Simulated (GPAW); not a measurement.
# Electron bands of CdCl₂

CdCl₂ (space group R3̄m, No. 166), a = 3.850 Å and c = 17.460 Å. These bands were computed with LDA in GPAW (a plane-wave cutoff of 450 eV). Dots are the computed points. Zero is the top of the valence band.

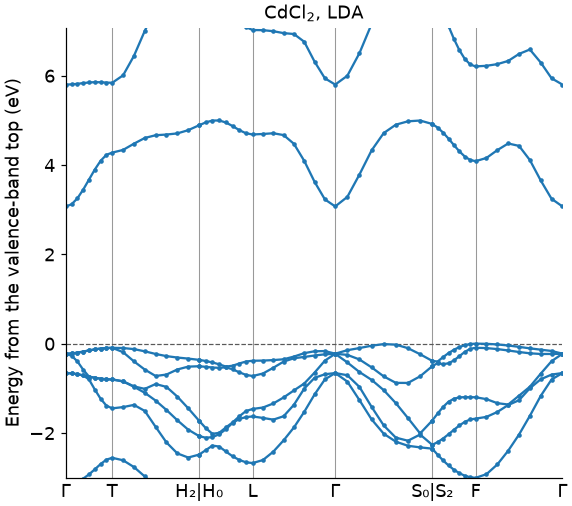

On the lines shown, the highest filled state is at F, the lowest empty one at Γ. The gap between them is 3.07 eV and indirect; the smallest vertical gap is 3.30 eV, at Γ. Another maximum, between Γ and S₀ (about 50 % of the way from Γ), lies only 10 meV lower. Gaps from LDA tend to fall short of measured ones, often by a third or more. The run leaves out spin–orbit coupling, which splits some of these bands by up to a few tenths of an eV.

```
point  highest filled (eV)  lowest empty (eV)  difference (eV)
    Γ                −0.22               3.07             3.30
    T                −0.09               4.28             4.37
   H₂                −0.36               4.89             5.25
   H₀                −0.36               4.89             5.25
    L                −0.38               4.68             5.07
   S₀                −0.39               4.92             5.30
   S₂                −0.39               4.92             5.30
    F                 0.00               4.08             4.08
```

Measured cost of this study's runs, whether or not they are used above (GPAW, LDA, CdCl2, 3 atoms, cutoff 450 eV), all on 4 MPI ranks of Arm Neoverse V1, shared host:

| run | k-mesh | wall time |
| --- | --- | --- |
| SCF | 8×8×8 | 16 s |
| bands | – | 16 s |

Each time is that of one step. Some steps read the files of earlier runs, which need not all be listed here.
